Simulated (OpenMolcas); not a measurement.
# Ce²⁺ among point charges: CASSCF levels and susceptibility

How does a field of 8 point charges split the states of Ce²⁺, and what χT follows?

Method: state-averaged CASSCF, spin-orbit coupling by RASSI with atomic mean-field integrals. Code: OpenMolcas 26.06.

## 1. The atom as given

* Species: Ce²⁺ (cerium, Z = 58, 56 electrons)
* Basis: ANO-RCC-VTZP [8s7p5d3f2g1h], 104 functions
* Scalar Hamiltonian: DKH2, point nucleus
* Inactive shells: 1s 2s 2p 3s 3p 3d 4s 4p 4d 5s 5p
* Active space: 2 electrons in 7 orbitals (4f)
* Some configurations of this space: 4f2
* Orbitals: optimised for the highest spin of each parity, averaged over all roots

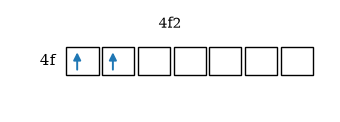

Outer shells as boxes.

The ion sits among 8 point charges of -0.5 e arranged as a square antiprism (D4d), 2.45 Å from the ion.

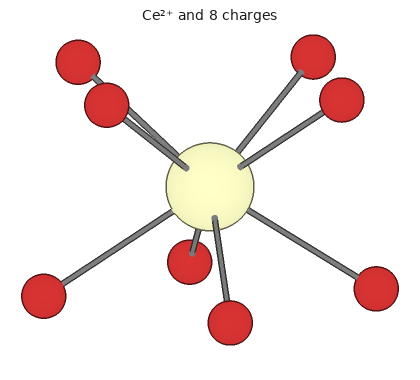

The ion and the point charges (red).

The work runs as a chain of OpenMolcas steps in one folder; each step below is one input file. Labels, J, g values, rates, χT and fits are worked out afterwards by a script from the matrices that RASSI stores.

## 2. Basis and integrals

Contents of a.inp:

```
&GATEWAY
Coord
1

Ce 0.0 0.0 0.0
Basis=ANO-RCC-VTZP
Group=NoSym
NoMove
AngMom=0.0 0.0 0.0
AMFI
XField
8 Angstrom 0
1.904764 0.788979 1.323589 -0.500000
-0.788979 1.904764 1.323589 -0.500000
-1.904764 -0.788979 1.323589 -0.500000
0.788979 -1.904764 1.323589 -0.500000
1.904764 -0.788979 -1.323589 -0.500000
0.788979 1.904764 -1.323589 -0.500000
-1.904764 0.788979 -1.323589 -0.500000
-0.788979 -1.904764 -1.323589 -0.500000
&SEWARD
```

Command:

```bash
$ OMP_NUM_THREADS=1 MOLCAS_MEM=2252 MOLCAS_PROJECT=a pymolcas a.inp > a.log
```

Standard output:

```text
Basis set label: CE.ANO-RCC...8S7P5D3F2G1H.

      Electronic valence basis set:
      ------------------
      Associated Effective Charge  58.000000 au
      Associated Actual Charge     58.000000 au
      Nuclear Model: Point charge

      Shell  nPrim  nBasis  Cartesian Spherical Contaminant
         s      25       8        X
         p      22       7        X
         d      15       5                 X
         f      11       3                 X
         g       4       2                 X
         h       2       1                 X
                  Relativistic Douglas-Kroll-Hess integrals:
                    - DKH order of Hamiltonian: 2
                    - DKH order of Properties : 0
                  Atomic mean-field integrals
```

## 3. CASSCF: triplets, 21 roots

Contents of a.inp:

```
&RASSCF
FileOrb=start.orb
Symmetry=1
Spin=3
nActEl=2 0 0
Inactive=27
Ras2=7
CIRoot=21 21 1
SDav=21
CIMx=300
Iter=120 100
PrWF=0.3
OrbListing=Nothing
MaxOrb=0
>>> COPY $Project.JobIph JOB001
```

Command:

```bash
$ OMP_NUM_THREADS=1 MOLCAS_MEM=2252 MOLCAS_PROJECT=a pymolcas a.inp > a.log
```

start.orb holds the contracted functions of the basis, ordered by shell, or the orbitals of the step before.

Standard output:

```text
Wave function specifications:
      -----------------------------

      Number of closed shell electrons          54
      Number of electrons in active shells       2
      Max number of holes in RAS1 space          0
      Max nr of electrons in RAS3 space          0
      Number of inactive orbitals               27
      Number of active orbitals                  7
      Number of secondary orbitals              70
      Spin quantum number                      1.0
      State symmetry                             1
Orbital specifications:
      -----------------------

      Symmetry species                           1
                                                 a
      Frozen orbitals                            0
      Inactive orbitals                         27
      Active orbitals                            7
      RAS1 orbitals                              0
      RAS2 orbitals                              7
      RAS3 orbitals                              0
      Secondary orbitals                        70
      Deleted orbitals                           0
      Number of basis functions                104
      Number of CSFs                            21
      Number of root(s) required                21
      Iter CI   SX   CI       RASSCF       Energy    max ROT     max BLB   max BLB  Level Ln srch  Step   QN
          iter iter root      energy       change     param      element    value   shift minimum  type update
 Nr of preliminary CI iterations:   1
      Total energies have been shifted. Add                -8000.00 au
        1   1   13    0  -854.37438255    0.00E+00   5.89E-02   24  36 1  1.63E-01*  1.05   0.00    SX    NO
        2   1   11    0  -854.42251578   -4.81E-02* -8.85E-03   19  52 1 -4.01E-02*  0.87   0.00    SX    NO
        3   1   11    0  -854.42474177   -2.23E-03* -5.87E-03   24  36 1  1.18E-02*  0.89   0.00    SX    NO
        4   1   11    0  -854.42496432   -2.23E-04* -4.90E-03   21  54 1 -2.78E-03*  0.88   0.00    SX    NO
        5   1   10    0  -854.42502151   -5.72E-05* -1.43E-02   27  40 1 -1.62E-03*  0.88   2.23    QN   YES
        6   1   10    0  -854.42510168   -8.02E-05* -1.74E-02   21  54 1  2.02E-03*  0.88   1.67    QN   YES
        7   1   11    0  -854.42516387   -6.22E-05*  3.21E-02   27  40 1  2.51E-03*  0.88   2.27    QN   YES
        8   1   11    0  -854.42525793   -9.41E-05*  3.87E-02   27  40 1  3.82E-03*  0.88   1.95    QN   YES
        9   1   11    0  -854.42535514   -9.72E-05*  3.31E-02   27  40 1  3.78E-03*  0.88   1.84    QN   YES
       10   1   10    0  -854.42543204   -7.69E-05*  2.14E-02   27  40 1  2.18E-03*  0.87   1.70    LS   YES
        ...
       22   1    9    0  -854.42549162   -2.06E-07* -1.09E-03   27  31 1  1.20E-04*  0.87   1.68    QN   YES
       23   1    7    0  -854.42549173   -1.06E-07* -2.64E-04   27  31 1  4.88E-05   0.87   1.35    QN   YES
       24   1    7    0  -854.42549175   -2.23E-08* -9.62E-05   24  37 1 -1.80E-05   0.87   1.33    QN   YES
       25   1    7    0  -854.42549175   -4.33E-09  -6.01E-05   24  37 1 -1.13E-05   0.87   1.37    QN   YES
      Convergence after 25 iterations
       26   1    7    0  -854.42549176   -1.12E-09  -6.01E-05   27  31 1 -6.68E-06   0.87   1.37    QN   YES
      Natural orbitals and occupation numbers for root  1
      sym 1:   0.674151   0.158762   0.167087   0.674151   0.158762   0.167087   0.000000
      Natural orbitals and occupation numbers for root  2
      sym 1:   0.674151   0.158762  -0.000000   0.167087   0.158762   0.167087   0.674151
      Natural orbitals and occupation numbers for root  3
      sym 1:  -0.000000   0.000000   0.499998   0.500002   0.500002   0.000000   0.499998
::    RASSCF root number  1 Total energy:  -8854.44784433
::    RASSCF root number  2 Total energy:  -8854.44784433
::    RASSCF root number  3 Total energy:  -8854.44780019
::    RASSCF root number  4 Total energy:  -8854.44779737
::    RASSCF root number  5 Total energy:  -8854.44779737
::    RASSCF root number  6 Total energy:  -8854.44778000
::    RASSCF root number  7 Total energy:  -8854.44777376
::    RASSCF root number  8 Total energy:  -8854.44777234
::    RASSCF root number  9 Total energy:  -8854.44777234
::    RASSCF root number 10 Total energy:  -8854.44531883
::    RASSCF root number 11 Total energy:  -8854.44531883
::    RASSCF root number 12 Total energy:  -8854.42596956
::    RASSCF root number 13 Total energy:  -8854.42596956
::    RASSCF root number 14 Total energy:  -8854.42594200
::    RASSCF root number 15 Total energy:  -8854.42594200
::    RASSCF root number 16 Total energy:  -8854.42530455
::    RASSCF root number 17 Total energy:  -8854.42530455
::    RASSCF root number 18 Total energy:  -8854.42369064
::    RASSCF root number 19 Total energy:  -8854.34611690
::    RASSCF root number 20 Total energy:  -8854.34513370
::    RASSCF root number 21 Total energy:  -8854.34513370
```

## 4. Reference wave functions, singlets, 28 roots

Contents of a.inp:

```
&RASSCF
FileOrb=start.orb
Symmetry=1
Spin=1
nActEl=2 0 0
Inactive=27
Ras2=7
CIRoot=28 28 1
SDav=28
CIMx=300
Iter=120 100
PrWF=0.3
OrbListing=Nothing
MaxOrb=0
CIOnly
>>> COPY $Project.JobIph JOB002
```

Command:

```bash
$ OMP_NUM_THREADS=1 MOLCAS_MEM=2252 MOLCAS_PROJECT=a pymolcas a.inp > a.log
```

Standard output:

```text
Wave function specifications:
      -----------------------------

      Number of closed shell electrons          54
      Number of electrons in active shells       2
      Max number of holes in RAS1 space          0
      Max nr of electrons in RAS3 space          0
      Number of inactive orbitals               27
      Number of active orbitals                  7
      Number of secondary orbitals              70
      Spin quantum number                      0.0
      State symmetry                             1
Orbital specifications:
      -----------------------

      Symmetry species                           1
                                                 a
      Frozen orbitals                            0
      Inactive orbitals                         27
      Active orbitals                            7
      RAS1 orbitals                              0
      RAS2 orbitals                              7
      RAS3 orbitals                              0
      Secondary orbitals                        70
      Deleted orbitals                           0
      Number of basis functions                104
      Number of CSFs                            28
      Number of root(s) required                28
      Iter CI   SX   CI       RASSCF       Energy    max ROT     max BLB   max BLB  Level Ln srch  Step   QN
          iter iter root      energy       change     param      element    value   shift minimum  type update
 Nr of preliminary CI iterations:   1
        1   1    0    0 -8854.37293080    0.00E+00   0.00E+00   33  67 1 -4.45E-03*  0.00   0.00    SX    NO
      Natural orbitals and occupation numbers for root  1
      sym 1:   0.000000   0.460220   0.269890   0.269890   0.269890   0.460220   0.269890
      Natural orbitals and occupation numbers for root  2
      sym 1:   0.475150   0.624117   0.009810   0.128498   0.009810   0.624117   0.128498
      Natural orbitals and occupation numbers for root  3
      sym 1:   0.146062   0.815011   0.815011   0.038927   0.000000   0.038927   0.146062
::    RASSCF root number  1 Total energy:  -8854.42384541
::    RASSCF root number  2 Total energy:  -8854.42275254
::    RASSCF root number  3 Total energy:  -8854.42270233
::    RASSCF root number  4 Total energy:  -8854.42270233
::    RASSCF root number  5 Total energy:  -8854.42240917
::    RASSCF root number  6 Total energy:  -8854.42240917
::    RASSCF root number  7 Total energy:  -8854.42184053
::    RASSCF root number  8 Total energy:  -8854.42184053
::    RASSCF root number  9 Total energy:  -8854.41961472
::    RASSCF root number 10 Total energy:  -8854.37007112
::    RASSCF root number 11 Total energy:  -8854.36954176
::    RASSCF root number 12 Total energy:  -8854.36954176
::    RASSCF root number 13 Total energy:  -8854.36629117
::    RASSCF root number 14 Total energy:  -8854.36629117
::    RASSCF root number 15 Total energy:  -8854.35361381
::    RASSCF root number 16 Total energy:  -8854.35361381
::    RASSCF root number 17 Total energy:  -8854.35353998
::    RASSCF root number 18 Total energy:  -8854.35344132
::    RASSCF root number 19 Total energy:  -8854.35344132
::    RASSCF root number 20 Total energy:  -8854.35337939
::    RASSCF root number 21 Total energy:  -8854.35337939
::    RASSCF root number 22 Total energy:  -8854.35327651
::    RASSCF root number 23 Total energy:  -8854.35212605
::    RASSCF root number 24 Total energy:  -8854.35212605
::    RASSCF root number 25 Total energy:  -8854.35130121
::    RASSCF root number 26 Total energy:  -8854.35087331
::    RASSCF root number 27 Total energy:  -8854.35087331
::    RASSCF root number 28 Total energy:  -8854.21522333
```

CIOnly: the orbitals of an earlier block are kept, and only the CI is solved.

(Part 1 of 2 ends here.)

Time and hardware: the OpenMolcas run behind this took 23 s on one thread of Arm Neoverse V2. The host was shared, so the time is rough.
